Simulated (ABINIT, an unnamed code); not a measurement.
## HgS (P3_221): one start, several treatments of the self-energy

How much does the gap of HgS (P3_221) depend on the approximation to the self-energy?

Method: PBE and many-body steps on it, plane waves, in ABINIT 10.8.3.

## Step 1: The starting structure

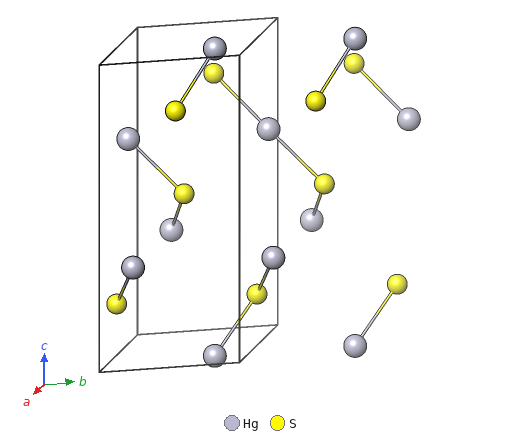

The cell as given, slightly off an axis (mercury light grey, sulfur yellow). 1×2×1 cells are drawn. Some periodic images of atoms are drawn too.

The cell and positions are those that the Materials Project relaxed with its own functionals (PBE, PBE+U or r2SCAN), kept fixed. Spin-orbit coupling is left out unless a step names it.

## Step 2: Empty states on the mesh, 3×3×2 mesh, 360 bands

This step: ABINIT 10.8.3; DFT, PBE, plane waves, norm-conserving pseudopotentials.

The sums over transitions need many empty states on a uniform mesh; this step solves for them.

The input, run.abi:

```
acell 3*1.0 Angstrom
rprim 
  4.430708136521 0.000000000020 0.000000000000
  -2.215354068278 3.837105802972 0.000000000000
  0.000000000000 0.000000000000 9.745591000000
ntypat 2
znucl 80 16
natom 6
typat 1 1 1 2 2 2
xred 
  0.241550000000 -0.000000000000 0.666666666667
  0.758450000000 0.758450000000 -0.000000000000
  0.000000000000 0.241550000000 0.333333333333
  0.543488000000 -0.000000000000 0.166666666667
  0.456512000000 0.456512000000 0.500000000000
  0.000000000000 0.543488000000 0.833333333333
pp_dirpath "pseudos"
pseudos "Hg.upf, S.upf"
ecut 29
ngkpt 3 3 2
nshiftk 1
shiftk 0 0 0
kptopt 1
chksymbreak 0
iscf -2
irdden 1
istwfk *1
nband 360
nbdbuf 32
tolwfr 1e-09
nstep 60
prtvol 0
indata_prefix "in"
outdata_prefix "out"
tmpdata_prefix "tmp"
```

Launch:

```console
OMP_NUM_THREADS=1 mpirun -n 6 abinit run.abi > log
```

Numbers of over 12 decimals in the logs are rounded to 6 here.

Output:

```text
.Version 10.8.3 of ABINIT. v10.8.2 released Aug 2026.

 Symmetries : space group P3_2 2 1 (#154); Bravais hP (primitive hexag.)
[... echo of the input left out ...]
== DATASET  1 ==================================================================
-   mpi_nproc: 6, omp_nthreads: 1 (-1 if OMP is not activated)

--- !DatasetInfo
iteration_state: {dtset: 1, }
dimensions: {natom: 6, nkpt: 6, mband: 360, nsppol: 1, nspinor: 1, nspden: 1, mpw: 8400, }
cutoff_energies: {ecut:  29.0, pawecutdg:  -1.0, }
[...]
3.08514    3.10074    3.10398    3.10398    3.10843    3.11948    3.11952    3.14131
   3.14927    3.14947    3.15694    3.15891    3.16062    3.16685    3.17538    3.17680
 prteigrs : prtvol=0 or 1, do not print more k-points.

== END DATASET(S) ==============================================================
================================================================================

 -outvars: echo values of variables after computation  --------
            nband         360
             nkpt           6
          spgroup         154
 [... the other variables as echoed above ...]

 Calculation completed.
```

The job ended after 5.3 min (6 MPI ranks of Intel Xeon Platinum 8223CL at 3.00GHz (Skylake/Cascade Lake), shared host; peak memory 0.88 GiB; 32 min of CPU time).

Numbers from this step:

```
gap                                                           : 1.682 eV
k of the valence top                                          : 0, 0, 0.5
k of the conduction bottom                                    : 0, 0, 0
least direct gap                                              : 1.694 eV
k points computed                                             : 6
lowest point of the top converged band, above the valence top : 77.2643 eV
```

On this mesh the gap is 1.682 eV.

The density comes from a self-consistent run that is not shown.

## Step 3: Screening, 3×3×2 mesh, 157 bands, screening to 114.3 eV

The RPA dielectric matrix is built and inverted for each q.

This step: RPA screening on PBE, plane waves, norm-conserving pseudopotentials.

run.abi, as its differences from that of step 2:

```diff
@@ -24,10 +24,11 @@
 chksymbreak 0
-iscf -2
-irdden 1
 istwfk *1
-nband 360
-nbdbuf 32
-tolwfr 1e-09
-nstep 60
-prtvol 0
+occopt 1
+irdwfk 1
+optdriver 3
+nband 157
+ecuteps 4.2
+inclvkb 2
+awtr 1
+symchi 1
 indata_prefix "in"
```

Launch:

```console
OMP_NUM_THREADS=1 mpirun -n 8 abinit run.abi > log
```

Output:

```text
.Version 10.8.3 of ABINIT. v10.8.2 released Aug 2026.

 Symmetries : space group P3_2 2 1 (#154); Bravais hP (primitive hexag.)
[... echo of the input left out ...]
== DATASET  1 ==================================================================
-   mpi_nproc: 8, omp_nthreads: 1 (-1 if OMP is not activated)

--- !DatasetInfo
iteration_state: {dtset: 1, }
dimensions: {natom: 6, nkpt: 6, mband: 157, nsppol: 1, nspinor: 1, nspden: 1, mpw: 8400, }
cutoff_energies: {ecut:  29.0, pawecutdg:  -1.0, }
electrons: {nelect:   7.80000000E+01, charge:   0.00000000E+00, occopt:   1.00000000E+00, tsmear:   1.00000000E-02, }

 SCREENING: Calculation of the susceptibility and dielectric matrices

 Based on a program developped by R.W. Godby, V. Olevano, G. Onida, and L. Reining.
 Incorporated in ABINIT by V. Olevano, G.-M. Rignanese, and M. Torrent.
.Using double precision arithmetic ; gwpc =  8

[... cell and pseudopotentials left out ...]
--------------------------------------------------------------------------------

 ==== K-mesh for the wavefunctions ====
 Number of points in the irreducible wedge :     6
[... list of points left out ...]
 Together with  6 symmetry operations and time-reversal symmetry
 yields    18 points in the full Brillouin Zone.

 ==== Q-mesh for the screening function ====
 Number of points in the irreducible wedge :     6
[... list of points left out ...]
 Together with  6 symmetry operations and time-reversal symmetry
 yields    18 points in the full Brillouin Zone.

 setmesh: FFT mesh size selected  =    30x   30x   72
          total number of points  =        64800

 vcoul_init : cutoff-mode = AUXILIARY_FUNCTION
 q-points for optical limit:   1
     1)      0.000010    0.000020    0.000030

- screening: taking advantage of time-reversal symmetry
- Maximum band index for partially occupied states nbvw = 39
- Remaining bands to be divided among processors   nbcw = 118
- Number of bands treated by each node ~14

 Number of electrons calculated from density =   78.0000; Expected =   78.0000
 average of density, n =  0.069761
 r_s =    1.5070
 omega_plasma =   25.4778 [eV]

 calculating chi0 at frequencies [eV] :
  1    0.000000E+00    0.000000E+00
  2    0.000000E+00    2.547781E+01

--------------------------------------------------------------------------------
  q-point number  1        q = ( 0.000000, 0.000000, 0.000000) [r.l.u.]
--------------------------------------------------------------------------------
[... chi0 elements left out ...]
 For q-point:  0.000010 0.000020 0.000030
  dielectric constant =   6.3295
  dielectric constant without local fields =   7.7796

  Average fulfillment of the sum rule on Im[epsilon] for q-point    1 :     56.80  [%]
[... wings left out ...]
  q-point number  2        q = ( 0.333333, 0.000000, 0.000000) [r.l.u.]
--------------------------------------------------------------------------------
[... chi0 elements left out ...]
  Average fulfillment of the sum rule on Im[epsilon] for q-point    2 :     58.77  [%]

 [... 4 further q-points ...]
```

Run time: 2.6 min. Hardware: 8 MPI ranks; peak memory 4.3 GiB.

This step gave:

| Item | Value |
| --- | --- |
| ε∞ with local fields, on this mesh, along the program's q direction | 6.330 |
| the same without local fields | 7.780 |
| plasma frequency | 25.48 eV |
| plane waves in the screening matrix | 461 |

Local fields lower ε∞ by 19 %. On a Γ-centred mesh this coarse the value itself is usually too large, while a short band sum pulls it down.

## Step 4: G0W0, Godby-Needs plasmon pole

The self-energy is evaluated for the states that the input lists, and the levels follow from it, in one-shot runs by the linearised quasiparticle equation.

This step: G0W0 on PBE, plane waves, norm-conserving pseudopotentials.

run.abi, as its differences from that of step 3:

```diff
@@ -27,8 +27,17 @@
 irdwfk 1
-optdriver 3
+optdriver 4
 nband 157
+gwcalctyp 0
+ecutsigx 29
+symsigma 1
+nkptgw 2
+kptgw 
+  0.0000000000 0.0000000000 0.5000000000
+  0.0000000000 0.0000000000 0.0000000000
+bdgw 
+  38 41
+  38 42
 ecuteps 4.2
-inclvkb 2
-awtr 1
-symchi 1
+irdscr 1
+ppmodel 1
 indata_prefix "in"
```

Output:

```text
.Version 10.8.3 of ABINIT. v10.8.2 released Aug 2026.

 Symmetries : space group P3_2 2 1 (#154); Bravais hP (primitive hexag.)
[... echo of the input left out ...]
== DATASET  1 ==================================================================
-   mpi_nproc: 8, omp_nthreads: 1 (-1 if OMP is not activated)

--- !DatasetInfo
iteration_state: {dtset: 1, }
dimensions: {natom: 6, nkpt: 6, mband: 157, nsppol: 1, nspinor: 1, nspden: 1, mpw: 8400, }
cutoff_energies: {ecut:  29.0, pawecutdg:  -1.0, }
electrons: {nelect:   7.80000000E+01, charge:   0.00000000E+00, occopt:   1.00000000E+00, tsmear:   1.00000000E-02, }

 SIGMA: Calculation of the GW corrections

 Based on a program developped by R.W. Godby, V. Olevano, G. Onida, and L. Reining.
 Incorporated in ABINIT by V. Olevano, G.-M. Rignanese, and M. Torrent.
.Using double precision arithmetic ; gwpc =  8

[... cell and pseudopotentials left out ...]
--------------------------------------------------------------------------------

 ==== K-mesh for the wavefunctions ====
 Number of points in the irreducible wedge :     6
[... list of points left out ...]
 Together with  6 symmetry operations and time-reversal symmetry
 yields    18 points in the full Brillouin Zone.

 ==== Q-mesh for screening function ====
 Number of points in the irreducible wedge :     6
[... list of points left out ...]
 Together with  6 symmetry operations and time-reversal symmetry
 yields    18 points in the full Brillouin Zone.

 vcoul_init : cutoff-mode = AUXILIARY_FUNCTION
 q-points for optical limit:   1
     1)      0.000010    0.000020    0.000030
 setmesh: FFT mesh size selected  =    36x   36x   90
          total number of points  =       116640

 Number of electrons calculated from density =   78.0000; Expected =   78.0000
 average of density, n =  0.069761
 r_s =    1.5070
 omega_plasma =   25.4778 [eV]

 === KS Band Gaps ===
  >>>> For spin  1
   Minimum direct gap =   1.6939 [eV], located at k-point      :   0.0000  0.0000  0.0000
   Fundamental gap    =   1.6820 [eV], Top of valence bands at :   0.0000  0.0000  0.5000
                                       Bottom of conduction at :   0.0000  0.0000  0.0000
 SIGMA fundamental parameters:
 PLASMON POLE MODEL  1
 number of plane-waves for SigmaX                 8355
 number of plane-waves for SigmaC and W            461
 number of plane-waves for wavefunctions          8355
 number of bands                                   157
 number of independent spin polarizations            1
 number of spinorial components                      1
 number of k-points in IBZ                           6
 number of q-points in IBZ                           6
 number of symmetry operations                       6
 number of k-points in BZ                           18
 number of q-points in BZ                           18
 number of frequencies for dSigma/dE                 9
 frequency step for dSigma/dE [eV]                0.25
 number of omega for Sigma on real axis              0
 max omega for Sigma on real axis  [eV]           0.00
 zcut for avoiding poles [eV]                     0.10

 EPSILON^-1 parameters (SCR file):
 dimension of the eps^-1 matrix on file            461
 dimension of the eps^-1 matrix used               461
 number of plane-waves for wavefunctions          8355
 number of bands                                   157
 number of q-points in IBZ                           6
 number of frequencies                               2
 number of real frequencies                          1
 number of imag frequencies                          1

 matrix elements of self-energy operator (all in [eV])

 Perturbative Calculation

--- !SelfEnergy_ee
iteration_state: {dtset: 1, }
kpoint     : [   0.000,    0.000,    0.500, ]
spin       : 1
KS_gap     :    2.460
QP_gap     :    3.574
Delta_QP_KS:    1.114
data: !SigmaeeData |
     Band     E0 <VxcDFT>   SigX SigC(E0)      Z dSigC/dE  Sig(E)    E-E0       E
       38   3.629 -14.222 -17.148   2.623   0.781  -0.280 -14.459  -0.237   3.393
       39   3.629 -14.222 -17.148   2.623   0.781  -0.280 -14.459  -0.237   3.393
       40   6.089 -13.891 -10.136  -2.661   0.803  -0.246 -13.013   0.878   6.967
       41   6.089 -13.891 -10.136  -2.661   0.803  -0.246 -13.013   0.878   6.967

--- !SelfEnergy_ee
iteration_state: {dtset: 1, }
kpoint     : [   0.000,    0.000,    0.000, ]
spin       : 1
KS_gap     :    1.694
QP_gap     :    2.746
Delta_QP_KS:    1.052
data: !SigmaeeData |
     Band     E0 <VxcDFT>   SigX SigC(E0)      Z dSigC/dE  Sig(E)    E-E0       E
       38   3.618 -14.136 -17.051   2.615   0.781  -0.281 -14.370  -0.234   3.384
       39   3.618 -14.136 -17.051   2.615   0.781  -0.281 -14.370  -0.234   3.384
       40   5.311 -14.417 -11.225  -2.174   0.804  -0.244 -13.599   0.818   6.130
       41   7.068 -11.664  -7.638  -3.113   0.813  -0.229 -10.921   0.743   7.810
       42   7.068 -11.664  -7.638  -3.113   0.813  -0.229 -10.921   0.743   7.810

== END DATASET(S) ==============================================================
================================================================================

 -outvars: echo values of variables after computation  --------
           etotal      0.0000000000E+00
            nband         157
             nkpt           6
          spgroup         154
 [... the other variables as echoed above ...]

 Calculation completed.
```

Wall time 19 s (8 MPI ranks); peak memory 2.6 GiB; 2.5 min of CPU time.

Numbers from this step:

| Item | Value |
| --- | --- |
| G0W0 gap on the points computed | 2.737 eV |
| starting gap on the mesh | 1.682 eV |
| k of the valence top | 0, 0, 0.5 |
| k of the conduction bottom | 0, 0, 0 |
| Z at the valence top | 0.781 |
| Z at the conduction bottom | 0.804 |
| least direct G0W0 gap on the computed points | 2.746 eV |

The gap on the mesh goes from 1.68 eV to 2.74 eV, a correction of +1.06 eV.

## Step 5: G0W0, Engel-Farid plasmon pole

run.abi, as its differences from that of step 4:

```diff
@@ -41,3 +41,3 @@
 irdscr 1
-ppmodel 1
+ppmodel 4
 indata_prefix "in"
```

Output:

```text
.Version 10.8.3 of ABINIT. v10.8.2 released Aug 2026.

 Symmetries : space group P3_2 2 1 (#154); Bravais hP (primitive hexag.)
[... echo of the input left out ...]
== DATASET  1 ==================================================================
-   mpi_nproc: 8, omp_nthreads: 1 (-1 if OMP is not activated)

--- !DatasetInfo
iteration_state: {dtset: 1, }
dimensions: {natom: 6, nkpt: 6, mband: 157, nsppol: 1, nspinor: 1, nspden: 1, mpw: 8400, }
cutoff_energies: {ecut:  29.0, pawecutdg:  -1.0, }
electrons: {nelect:   7.80000000E+01, charge:   0.00000000E+00, occopt:   1.00000000E+00, tsmear:   1.00000000E-02, }

 SIGMA: Calculation of the GW corrections

 Based on a program developped by R.W. Godby, V. Olevano, G. Onida, and L. Reining.
 Incorporated in ABINIT by V. Olevano, G.-M. Rignanese, and M. Torrent.
.Using double precision arithmetic ; gwpc =  8

[... cell and pseudopotentials left out ...]
--------------------------------------------------------------------------------

 ==== K-mesh for the wavefunctions ====
 Number of points in the irreducible wedge :     6
[... list of points left out ...]
 Together with  6 symmetry operations and time-reversal symmetry
 yields    18 points in the full Brillouin Zone.

 ==== Q-mesh for screening function ====
 Number of points in the irreducible wedge :     6
[... list of points left out ...]
 Together with  6 symmetry operations and time-reversal symmetry
 yields    18 points in the full Brillouin Zone.

 vcoul_init : cutoff-mode = AUXILIARY_FUNCTION
 q-points for optical limit:   1
     1)      0.000010    0.000020    0.000030
 setmesh: FFT mesh size selected  =    36x   36x   90
          total number of points  =       116640

 Number of electrons calculated from density =   78.0000; Expected =   78.0000
[...]
number of omega for Sigma on real axis              0
 max omega for Sigma on real axis  [eV]           0.00
 zcut for avoiding poles [eV]                     0.10

 EPSILON^-1 parameters (SCR file):
 dimension of the eps^-1 matrix on file            461
 dimension of the eps^-1 matrix used               461
 number of plane-waves for wavefunctions          8355
 number of bands                                   157
 number of q-points in IBZ                           6
 number of frequencies                               2
 number of real frequencies                          1
 number of imag frequencies                          1

 matrix elements of self-energy operator (all in [eV])

 Perturbative Calculation

--- !SelfEnergy_ee
iteration_state: {dtset: 1, }
kpoint     : [   0.000,    0.000,    0.500, ]
spin       : 1
KS_gap     :    2.460
QP_gap     :    3.611
Delta_QP_KS:    1.151
data: !SigmaeeData |
     Band     E0 <VxcDFT>   SigX SigC(E0)      Z dSigC/dE  Sig(E)    E-E0       E
       38   3.629 -14.222 -17.148   2.517   0.786  -0.272 -14.543  -0.321   3.308
       39   3.629 -14.222 -17.148   2.517   0.786  -0.272 -14.543  -0.321   3.308
       40   6.089 -13.891 -10.136  -2.730   0.810  -0.235 -13.061   0.830   6.919
[...]
--- !SelfEnergy_ee
iteration_state: {dtset: 1, }
kpoint     : [   0.000,    0.000,    0.000, ]
spin       : 1
KS_gap     :    1.694
QP_gap     :    2.795
Delta_QP_KS:    1.101
data: !SigmaeeData |
     Band     E0 <VxcDFT>   SigX SigC(E0)      Z dSigC/dE  Sig(E)    E-E0       E
[...]
41   7.068 -11.664  -7.638  -3.185   0.820  -0.220 -10.974   0.689   7.757
       42   7.068 -11.664  -7.638  -3.185   0.820  -0.220 -10.974   0.689   7.757

== END DATASET(S) ==============================================================
================================================================================

 -outvars: echo values of variables after computation  --------
           etotal      0.0000000000E+00
            nband         157
             nkpt           6
          spgroup         154
 [... the other variables as echoed above ...]

 Calculation completed.
```

Run time: 18 s. Hardware: 8 MPI ranks; peak memory 2.3 GiB.

This step gave:

| Property | Result |
| --- | --- |
| G0W0 gap on the points computed | 2.784 eV |
| starting gap on the mesh | 1.682 eV |
| k of the valence top | 0, 0, 0.5 |
| k of the conduction bottom | 0, 0, 0 |
| Z at the valence top | 0.786 |
| Z at the conduction bottom | 0.812 |
| least direct G0W0 gap on the computed points | 2.795 eV |

Against G0W0 in ABINIT (3×3×2 mesh, 157 bands, screening to 114.3 eV, Godby-Needs plasmon pole), the gap moves by +0.047 eV.

(Continued in part 2 of 2.)

[Paths, hosts, dates, memory and timing lines, banners, echoed tables and standing remarks are left out of the program output.]

[Logs are printed without paths, hosts, clocks, repeated set-up lines and the standing remarks that a program may print on its own settings, such as how far it seeks lower states.]

[Runs of the session that timed out or met a known fault of the program may be left out.]

[Hosts, paths, dates, database ids (printed as entryN), source tags and the programs' standing remarks are cut or masked in the printed files.]

[G0W0 gaps are taken among the corrected bands and points alone; a level outside them can change the order at an edge.]

[Where the unnamed code stands beside ABINIT at settings called matched, ABINIT's density can come from a denser mesh and the files from another edition; pairs whose starting gaps differed by over 0.03 eV were left out, so agreement reads better than it is.]
